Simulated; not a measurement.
# Molecular dynamics of B2SiH5F

- system: B2SiH5F, SMILES FBB[SiH3]
- method: RKS PBE/def2-SVP

The geometry comes from this level: PBE0-D4/def2-TZVP. Figures and captions count atoms from 1; the log counts them from 0 in places.

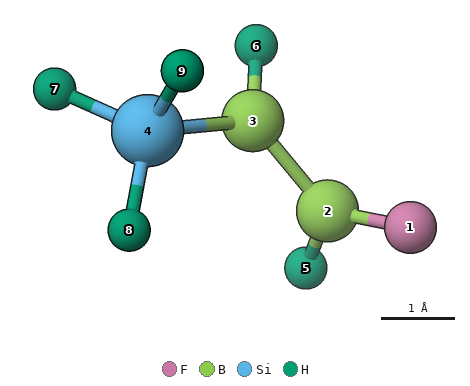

Fig. 1: The input geometry (ball-and-stick view, seen at a tilt; atoms are numbered from 1 in the order of the input). Bond lengths as drawn: B–B 1.66 Å, B–F 1.33 Å, B–H 1.20 to 1.21 Å, B–Si 2.01 Å and H–Si 1.49 Å.

## Input file
```yaml
crystal:
  periodic: [false, false, false]
  atoms:
    - {symbol: F, position_ang: [1.412212, 1.443822, -1.812428]}
    - {symbol: B, position_ang: [0.557727, 0.439214, -1.657630]}
    - {symbol: B, position_ang: [-0.551051, 0.333062, -0.423324]}
    - {symbol: Si, position_ang: [-0.142863, -0.505046, 1.360899]}
    - {symbol: H, position_ang: [0.638748, -0.458806, -2.464730]}
    - {symbol: H, position_ang: [-1.678060, 0.716165, -0.568976]}
    - {symbol: H, position_ang: [-1.236848, -1.404309, 1.819910]}
    - {symbol: H, position_ang: [1.141134, -1.253444, 1.417343]}
    - {symbol: H, position_ang: [-0.052398, 0.643042, 2.311836]}
basis:
  gaussian: {orbitals: def2-SVP}
hamiltonian: {xc: {name: PBE}}
md: {timestep: 0.5 fs, n_steps: 30, ensemble: nvt_langevin, temperature: 700, initial_velocities: maxwell_boltzmann, friction: 0.01, seed: 566}
```

Launch command:
```bash
dft run in.yaml --threads 2 --pin off --events-out ev --progress --plain --max-ram 4352MiB
```

## Output
```
Functional definition: PBE
  name "PBE"
  cite "Perdew, Burke & Ernzerhof, Phys. Rev. Lett. 77, 3865 (1996) doi:10.1103/PhysRevLett.77.3865"
  parent pbe
  parameter kappa = 0.804
  parameter beta = 0.06672455060314922
  exchange = pbe_x(kappa = kappa, mu = beta*pi^2/3)
  correlation = pbe_c(beta = beta)
942 factors; their error is unknown
mean field evaluation 1: about -12010.9687 eV, gradient 2.7e1 eV
mean field evaluation 2: about -12011.0863 eV, gradient 3.2e1 eV
mean field evaluation 4: about -12013.2252 eV, gradient 2.2e0 eV
mean field evaluation 8: about -12013.1847 eV, gradient 3.5e-2 eV
mean field -12013.18467176 eV, -441.4763938582 hartree, gradient 1.7e-5 eV, S^2 0.000000; 0 other end points of the search recorded, 0 dependent functions left out
the calculation of the forces begins
reference -12013.18470828 eV, -441.4763952002 hartree; 19, 19 occupied and 66, 66 virtual orbitals, 942 factors
md step     0: t =     0.00 fs  T =   622.2 K  F+E_penalty+E_count = -12013.18467176 eV  E_kin = 0.723856 eV  (24 SCF iters)
these checks for a lower state are left out or cut short: starts, cluster_reference, orbital_swaps, neighbouring_geometries, increment
942 factors; their error is unknown
mean field evaluation 16: about -12013.2374 eV, gradient 7.8e-1 eV
mean field -12013.18410494 eV, -441.4763730280 hartree, gradient 8.5e-6 eV, S^2 0.000000; 0 other end points of the search recorded, 0 dependent functions left out
the calculation of the forces begins
reference -12013.18414148 eV, -441.4763743709 hartree; 19, 19 occupied and 66, 66 virtual orbitals, 942 factors
md step     1: t =     0.50 fs  T =   617.4 K  F+E_penalty+E_count = -12013.18410494 eV  E_kin = 0.718270 eV  (27 SCF iters)
[... from here on the SCF iterations and repeated set-up lines of each step are left out, up to the last step ...]
md step     2: t =     1.00 fs  T =   633.2 K  F+E_penalty+E_count = -12013.17542921 eV  E_kin = 0.736599 eV  (27 SCF iters)
md step     3: t =     1.50 fs  T =   618.0 K  F+E_penalty+E_count = -12013.15702973 eV  E_kin = 0.718964 eV  (27 SCF iters)
md step     4: t =     2.00 fs  T =   617.6 K  F+E_penalty+E_count = -12013.12945757 eV  E_kin = 0.718465 eV  (27 SCF iters)
md step     5: t =     2.50 fs  T =   556.8 K  F+E_penalty+E_count = -12013.09500302 eV  E_kin = 0.647697 eV  (28 SCF iters)
md step     6: t =     3.00 fs  T =   505.2 K  F+E_penalty+E_count = -12013.05619866 eV  E_kin = 0.587707 eV  (27 SCF iters)
md step     7: t =     3.50 fs  T =   485.1 K  F+E_penalty+E_count = -12013.01365488 eV  E_kin = 0.564280 eV  (27 SCF iters)
md step     8: t =     4.00 fs  T =   432.1 K  F+E_penalty+E_count = -12012.97004158 eV  E_kin = 0.502682 eV  (27 SCF iters)
md step     9: t =     4.50 fs  T =   410.4 K  F+E_penalty+E_count = -12012.92939232 eV  E_kin = 0.477438 eV  (28 SCF iters)
md step    10: t =     5.00 fs  T =   408.0 K  F+E_penalty+E_count = -12012.89165055 eV  E_kin = 0.474680 eV  (28 SCF iters)
md step    11: t =     5.50 fs  T =   424.3 K  F+E_penalty+E_count = -12012.85609596 eV  E_kin = 0.493623 eV  (28 SCF iters)
md step    12: t =     6.00 fs  T =   385.1 K  F+E_penalty+E_count = -12012.82468651 eV  E_kin = 0.447953 eV  (28 SCF iters)
md step    13: t =     6.50 fs  T =   345.0 K  F+E_penalty+E_count = -12012.79980200 eV  E_kin = 0.401403 eV  (28 SCF iters)
md step    14: t =     7.00 fs  T =   357.9 K  F+E_penalty+E_count = -12012.78261736 eV  E_kin = 0.416408 eV  (28 SCF iters)
md step    15: t =     7.50 fs  T =   372.9 K  F+E_penalty+E_count = -12012.77172469 eV  E_kin = 0.433812 eV  (28 SCF iters)
md step    16: t =     8.00 fs  T =   350.1 K  F+E_penalty+E_count = -12012.76389999 eV  E_kin = 0.407264 eV  (28 SCF iters)
md step    17: t =     8.50 fs  T =   332.5 K  F+E_penalty+E_count = -12012.76121010 eV  E_kin = 0.386786 eV  (27 SCF iters)
md step    18: t =     9.00 fs  T =   360.9 K  F+E_penalty+E_count = -12012.76361344 eV  E_kin = 0.419873 eV  (28 SCF iters)
md step    19: t =     9.50 fs  T =   382.0 K  F+E_penalty+E_count = -12012.76601962 eV  E_kin = 0.444393 eV  (28 SCF iters)
md step    20: t =    10.00 fs  T =   409.5 K  F+E_penalty+E_count = -12012.76506119 eV  E_kin = 0.476337 eV  (28 SCF iters)
md step    21: t =    10.50 fs  T =   415.9 K  F+E_penalty+E_count = -12012.76186133 eV  E_kin = 0.483801 eV  (28 SCF iters)
md step    22: t =    11.00 fs  T =   400.5 K  F+E_penalty+E_count = -12012.75716426 eV  E_kin = 0.465889 eV  (28 SCF iters)
md step    23: t =    11.50 fs  T =   379.3 K  F+E_penalty+E_count = -12012.74928628 eV  E_kin = 0.441258 eV  (28 SCF iters)
md step    24: t =    12.00 fs  T =   395.3 K  F+E_penalty+E_count = -12012.74051301 eV  E_kin = 0.459879 eV  (28 SCF iters)
md step    25: t =    12.50 fs  T =   406.0 K  F+E_penalty+E_count = -12012.73214665 eV  E_kin = 0.472365 eV  (28 SCF iters)
md step    26: t =    13.00 fs  T =   443.4 K  F+E_penalty+E_count = -12012.72603487 eV  E_kin = 0.515811 eV  (28 SCF iters)
md step    27: t =    13.50 fs  T =   434.5 K  F+E_penalty+E_count = -12012.72532862 eV  E_kin = 0.505502 eV  (28 SCF iters)
md step    28: t =    14.00 fs  T =   423.2 K  F+E_penalty+E_count = -12012.73154236 eV  E_kin = 0.492328 eV  (28 SCF iters)
md step    29: t =    14.50 fs  T =   423.8 K  F+E_penalty+E_count = -12012.74548081 eV  E_kin = 0.493019 eV  (28 SCF iters)
these checks for a lower state are left out or cut short: starts, cluster_reference, orbital_swaps, neighbouring_geometries, increment
942 factors; their error is unknown
mean field -12012.76555862 eV, -441.4609917342 hartree, gradient 1.5e-5 eV, S^2 0.000000; 0 other end points of the search recorded, 0 dependent functions left out
the calculation of the forces begins
reference -12012.76559572 eV, -441.4609930977 hartree; 19, 19 occupied and 66, 66 virtual orbitals, 942 factors
942 factors; their error is unknown
mean field evaluation 256: about -12012.7656 eV, gradient 3.0e-3 eV
mean field -12012.76555862 eV, -441.4609917342 hartree, gradient 1.5e-5 eV, S^2 0.000000; 1 other end points of the search recorded, 0 dependent functions left out
the calculation of the forces begins
reference -12012.76559572 eV, -441.4609930977 hartree; 19, 19 occupied and 66, 66 virtual orbitals, 942 factors
md step    30: t =    15.00 fs  T =   456.5 K  F+E_penalty+E_count = -12012.76555862 eV  E_kin = 0.531101 eV  (26 SCF iters)
```

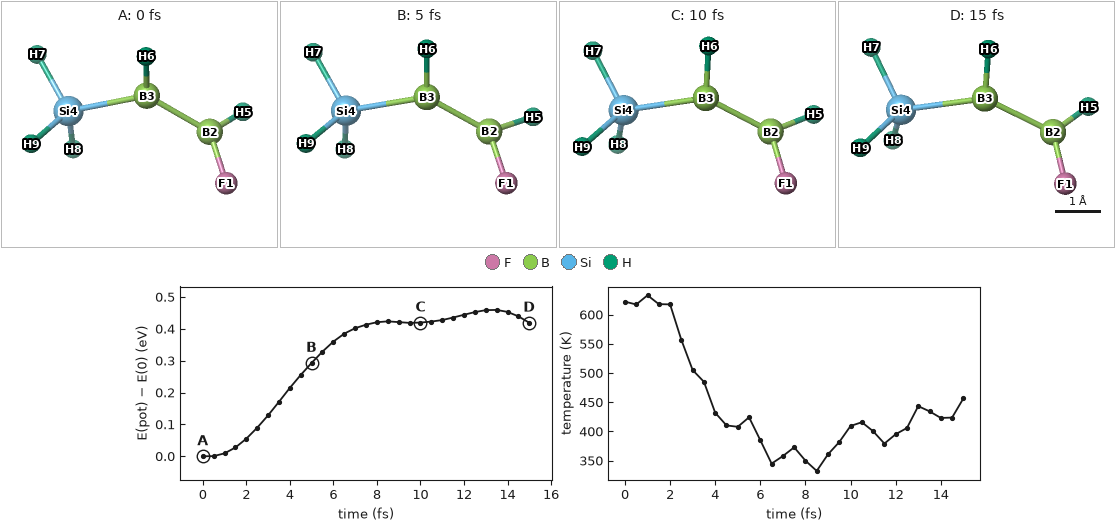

Fig. 2: Frames of the molecular dynamics (ball-and-stick, seen at a tilt) above the curves, on which the letters mark them. The trajectory kept here has 31 frames over 15 fs. The temperature starts at 622 K, ranges from 332 to 633 K and averages 399 K over the second half. The potential energy ends 0.419 eV above its first value. After an unweighted best fit of the last frame on the first, the root-mean-square displacement is 0.25 Å, and H6 has moved furthest (0.42 Å).

```
Total energy: -12012.76559572 eV, -441.4609930977 hartree
Atom 0 at     1.416929     1.490491    -1.851924 Å, force     0.621800     0.195078    -0.652525 eV/Å
Atom 1 at     0.606793     0.443867    -1.789076 Å, force    -1.137580     0.610315     1.728271 eV/Å
Atom 2 at    -0.484421     0.352544    -0.441830 Å, force     1.393660    -1.843570    -0.085153 eV/Å
Atom 3 at    -0.182019    -0.532309     1.457093 Å, force    -0.913986     1.277910     0.321688 eV/Å
Atom 4 at     0.545127    -0.393883    -2.661510 Å, force     0.329551    -0.201905    -0.293701 eV/Å
Atom 5 at    -1.634629     0.286854    -0.733445 Å, force    -0.917350     0.555672     0.053258 eV/Å
Atom 6 at    -1.499272    -1.238911     1.852553 Å, force     0.544949     0.191948    -0.115174 eV/Å
Atom 7 at     0.950865    -1.450027     1.783098 Å, force     0.232352    -0.119006    -0.280310 eV/Å
Atom 8 at    -0.010101     0.652402     2.497561 Å, force    -0.153396    -0.666442    -0.676354 eV/Å
Dipole moment:    -0.052983    -0.035279    -0.088548 e Å
```

## Trajectory as extended XYZ (Å, eV, eV/Å), 11 of the 31 frames kept, from step=0 to step=30
```
9
Properties=species:S:1:pos:R:3:forces:R:3 step=0 time_fs=0.0 energy=-12013.18467 temperature=622.2
F     1.4122    1.4438   -1.8124    0.3676   0.3843  -0.1199
B     0.5577    0.4392   -1.6576   -0.1829   0.0697   0.3026
B    -0.5511    0.3331   -0.4233    0.2546  -0.1422   0.0586
Si   -0.1429   -0.5050    1.3609   -0.0303   0.0245  -0.2731
H     0.6387   -0.4588   -2.4647    0.0094  -0.3826  -0.3278
H    -1.6781    0.7162   -0.5690   -0.4702   0.1482  -0.0352
H    -1.2368   -1.4043    1.8199   -0.2466  -0.1946   0.1365
H     1.1411   -1.2534    1.4173    0.2847  -0.1604   0.0384
H    -0.0524    0.6430    2.3118    0.0139   0.2532   0.2199
9
Properties=species:S:1:pos:R:3:forces:R:3 step=3 time_fs=1.5 energy=-12013.15703 temperature=618.0
F     1.4141    1.4482   -1.8203    0.2065   0.3268   0.0737
B     0.5590    0.4358   -1.6586    0.3012   0.1674  -0.4574
B    -0.5462    0.3442   -0.4311    0.2857  -0.6132   0.3171
Si   -0.1475   -0.5074    1.3696    0.1763  -0.4591  -0.3606
H     0.6843   -0.4208   -2.5331   -0.2045  -0.2462   0.1536
H    -1.6916    0.6401   -0.5948   -0.5489   0.2732  -0.0329
H    -1.2751   -1.3828    1.8396   -0.0547  -0.0934  -0.0086
H     1.1538   -1.2847    1.4783   -0.1990   0.0965  -0.0849
H    -0.0553    0.6030    2.3370    0.0375   0.5481   0.3999
9
Properties=species:S:1:pos:R:3:forces:R:3 step=6 time_fs=3.0 energy=-12013.05620 temperature=505.2
F     1.4140    1.4523   -1.8255    0.0721   0.2929   0.2680
B     0.5604    0.4302   -1.6592    0.7914   0.2727  -1.2692
B    -0.5402    0.3557   -0.4366   -0.2077  -0.9545   0.5018
Si   -0.1522   -0.5111    1.3797    0.2656  -0.7144  -0.3779
H     0.7344   -0.3812   -2.6034   -0.4524  -0.1399   0.6801
H    -1.7186    0.5755   -0.6161   -0.1193   0.2821   0.0335
H    -1.3118   -1.3627    1.8578    0.1225  -0.0163  -0.1328
H     1.1615   -1.3099    1.5297   -0.5250   0.2621  -0.1978
H    -0.0551    0.5705    2.3654    0.0528   0.7153   0.4943
9
Properties=species:S:1:pos:R:3:forces:R:3 step=9 time_fs=4.5 energy=-12012.92939 temperature=410.4
F     1.4139    1.4551   -1.8305   -0.0109   0.2276   0.3888
B     0.5629    0.4238   -1.6622    1.1185   0.4090  -1.9084
B    -0.5315    0.3667   -0.4390   -0.7871  -1.2840   0.5855
Si   -0.1567   -0.5152    1.3894    0.3333  -0.5031  -0.2431
H     0.7612   -0.3509   -2.6677   -0.6224  -0.0490   1.1403
H    -1.7443    0.5142   -0.6386    0.4187   0.3191   0.1289
H    -1.3379   -1.3358    1.8705    0.1417  -0.0428  -0.1705
H     1.1539   -1.3318    1.5722   -0.6398   0.3242  -0.2768
H    -0.0497    0.5613    2.3943    0.0480   0.5989   0.3552
9
Properties=species:S:1:pos:R:3:forces:R:3 step=12 time_fs=6.0 energy=-12012.82469 temperature=385.1
F     1.4150    1.4583   -1.8356   -0.0528   0.1340   0.4179
B     0.5677    0.4185   -1.6712    1.1822   0.5796  -2.1350
B    -0.5239    0.3767   -0.4395   -1.1086  -1.6292   0.5447
Si   -0.1610   -0.5199    1.4000    0.4142   0.0536  -0.0364
H     0.7686   -0.3338   -2.7142   -0.6751   0.0004   1.4012
H    -1.7625    0.4512   -0.6566    0.8019   0.4185   0.2095
H    -1.3566   -1.3024    1.8765    0.0211  -0.1440  -0.1254
H     1.1313   -1.3542    1.6109   -0.6007   0.3152  -0.3240
H    -0.0377    0.5745    2.4220    0.0177   0.2718   0.0474
9
Properties=species:S:1:pos:R:3:forces:R:3 step=15 time_fs=7.5 energy=-12012.77173 temperature=372.9
F     1.4165    1.4603   -1.8378   -0.0572   0.0556   0.3786
B     0.5717    0.4141   -1.6848    1.0325   0.8302  -1.8714
B    -0.5198    0.3842   -0.4375   -1.0359  -1.9498   0.4030
Si   -0.1646   -0.5241    1.4115    0.3689   0.6504   0.1483
H     0.7578   -0.3191   -2.7340   -0.6225  -0.0850   1.3418
H    -1.7635    0.3915   -0.6758    0.8719   0.5464   0.2691
H    -1.3737   -1.2759    1.8764   -0.0872  -0.2134  -0.0664
H     1.0994   -1.3718    1.6504   -0.4414   0.2411  -0.3497
H    -0.0270    0.5962    2.4477   -0.0291  -0.0756  -0.2532
9
Properties=species:S:1:pos:R:3:forces:R:3 step=18 time_fs=9.0 energy=-12012.76361 temperature=360.9
F     1.4189    1.4631   -1.8391   -0.0351  -0.0429   0.2692
B     0.5774    0.4112   -1.7009    0.7363   1.1079  -1.2931
B    -0.5151    0.3874   -0.4357   -0.6549  -2.1754   0.2351
Si   -0.1676   -0.5275    1.4216    0.0722   1.1885   0.2961
H     0.7270   -0.3129   -2.7345   -0.4651  -0.2141   1.0613
H    -1.7439    0.3427   -0.7005    0.6605   0.6456   0.3026
H    -1.3978   -1.2576    1.8648   -0.0830  -0.2020  -0.0298
H     1.0568   -1.3877    1.6857   -0.1585   0.0949  -0.3344
H    -0.0235    0.6229    2.4689   -0.0724  -0.4026  -0.5071
9
Properties=species:S:1:pos:R:3:forces:R:3 step=21 time_fs=10.5 energy=-12012.76186 temperature=415.9
F     1.4192    1.4674   -1.8399    0.1115  -0.0278   0.0881
B     0.5868    0.4122   -1.7210    0.2179   1.3814  -0.3010
B    -0.5089    0.3851   -0.4356    0.0082  -2.2724   0.1173
Si   -0.1700   -0.5302    1.4308   -0.3911   1.6475   0.4213
H     0.6828   -0.3083   -2.7163   -0.2319  -0.4921   0.4586
H    -1.7090    0.3084   -0.7170    0.1801   0.6854   0.2588
H    -1.4271   -1.2443    1.8557    0.0518  -0.1131  -0.0302
H     1.0140   -1.3945    1.7239    0.1865  -0.1297  -0.2928
H    -0.0145    0.6503    2.4875   -0.1330  -0.6792  -0.7201
9
Properties=species:S:1:pos:R:3:forces:R:3 step=24 time_fs=12.0 energy=-12012.74051 temperature=395.3
F     1.4185    1.4735   -1.8428    0.3066   0.0711  -0.1327
B     0.5952    0.4198   -1.7442   -0.3127   1.5091   0.7911
B    -0.5029    0.3773   -0.4375    0.7820  -2.2047   0.0804
Si   -0.1726   -0.5303    1.4401   -0.8566   1.7803   0.4858
H     0.6398   -0.3143   -2.6912   -0.0260  -0.7680  -0.2066
H    -1.6727    0.2879   -0.7203   -0.4501   0.6590   0.1396
H    -1.4599   -1.2391    1.8556    0.3201   0.0472  -0.0852
H     0.9807   -1.4032    1.7524    0.4126  -0.2917  -0.2503
H    -0.0050    0.6632    2.5027   -0.1760  -0.8023  -0.8221
9
Properties=species:S:1:pos:R:3:forces:R:3 step=27 time_fs=13.5 energy=-12012.72533 temperature=434.5
F     1.4180    1.4819   -1.8471    0.4879   0.1513  -0.3955
B     0.6027    0.4312   -1.7678   -0.7681   1.3539   1.6113
B    -0.4947    0.3667   -0.4403    1.3986  -2.0432   0.0580
Si   -0.1763   -0.5312    1.4494   -1.0206   1.6107   0.4677
H     0.5939   -0.3419   -2.6668    0.1533  -0.7852  -0.5827
H    -1.6430    0.2813   -0.7236   -0.9722   0.6010   0.0325
H    -1.4871   -1.2379    1.8564    0.5228   0.1633  -0.1265
H     0.9620   -1.4246    1.7724    0.3765  -0.2549  -0.2545
H    -0.0044    0.6623    2.5080   -0.1784  -0.7970  -0.8103
9
Properties=species:S:1:pos:R:3:forces:R:3 step=30 time_fs=15.0 energy=-12012.76556 temperature=456.5
F     1.4169    1.4905   -1.8519    0.6218   0.1951  -0.6525
B     0.6068    0.4439   -1.7891   -1.1376   0.6103   1.7283
B    -0.4844    0.3525   -0.4418    1.3937  -1.8436  -0.0852
Si   -0.1820   -0.5323    1.4571   -0.9140   1.2779   0.3217
H     0.5451   -0.3939   -2.6615    0.3296  -0.2019  -0.2937
H    -1.6346    0.2869   -0.7334   -0.9173   0.5557   0.0533
H    -1.4993   -1.2389    1.8526    0.5449   0.1919  -0.1152
H     0.9509   -1.4500    1.7831    0.2324  -0.1190  -0.2803
H    -0.0101    0.6524    2.4976   -0.1534  -0.6664  -0.6764
```

## Results in brief

| quantity | value |
| --- | --- |
| outcome | finished |
| mean temperature over the second half | 399 K |
| trajectory | 30 steps, 15 fs |
| ensemble | nvt_langevin |
| temperature in the input | 700 K |
| time step | 0.5 fs |
| potential energy (last step) | −12012.7656 eV |
| SCF solution under orbital rotations (last step) | stable |
| largest force (length of the vector) (last step) | 2.313 eV/Å |
| dipole moment (last step) | 0.52 D |
| hardware | 2 threads of Arm Neoverse V1, 23 GiB of memory available, shared host |
| wall time | 36 s (CPU time 69 s) |
| peak memory | 0.11 GiB |

## Notes

So short a trajectory is not equilibrated. The logged temperature at the start can lie below the typed one, since it is counted over all degrees of freedom. The temperature stays far from the 700 K of the thermostat over the second half: the run isn't equilibrated.
